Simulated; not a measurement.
# Atoms in YIn₃

YIn₃, cubic, space group Pm3̄m (No. 221), with a = 4.617 Å. The picture shows the structure after relaxing cell and atoms with r²SCAN.

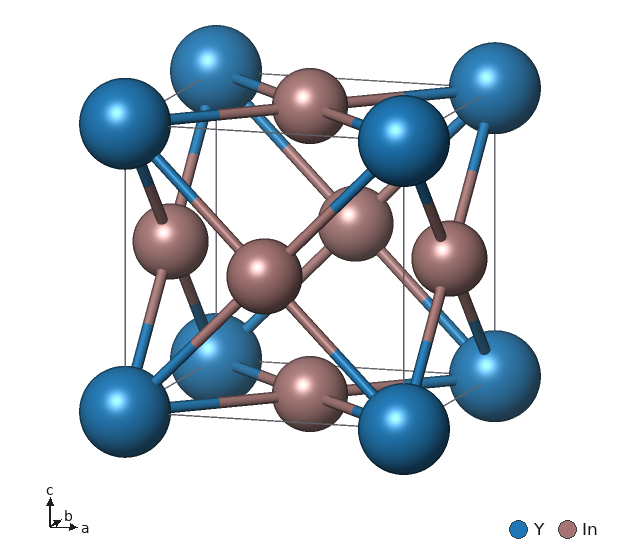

The frame is the conventional cell.

Each Y has twelve In neighbours, 3.26 Å away, at the corners of a regular cuboctahedron. Each In has four Y neighbours, 3.26 Å away, in a flat square.

The conventional cell holds 1 formula unit in 98.4 Å³, which makes a density of 7.31 g/cm³. The structure is taken as given: this run doesn't tell whether it is the form that the compound takes at room conditions.

The run (cell relaxation, r2SCAN, YIn3, 4 atoms, k-mesh 8×8×8, cutoff 500 eV) took 13 s on 4 threads of Arm Neoverse V1, shared host.
